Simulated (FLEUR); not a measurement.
# Magnetic order in a calculation of YMnSi

YMnSi in the tetragonal space group P4/nmm. Collinear spins, LDA in FLEUR. Red arrows stand for moments up, blue ones for moments down; the arrows' direction in space is only a way to draw them. Other atoms are drawn small. Thin lines mark a cell that repeats in the calculation.

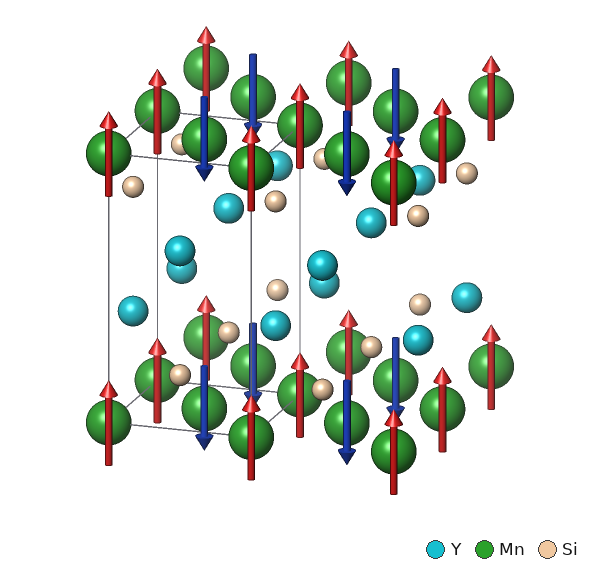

The Mn atoms carry 2.16 μB each, as FLEUR attributes them to the atoms. Counted once each, as many moments point up as down, so the order is antiferromagnetic; the picture shows some atoms more than once. Seen from any one Mn atom, all four Mn at 2.76 Å are antiparallel; all four Mn at 3.90 Å are parallel; all four Mn at 5.52 Å are parallel. Whether this order is the lowest in energy takes runs of other orders to tell.

Run time: 5.8 min on 4 MPI ranks of AMD EPYC 9R45 (Zen 5), shared host (FLEUR, SCF, LDA, LAPW, spin-polarised, YMnSi, 6 atoms, k-mesh 8×8×4).
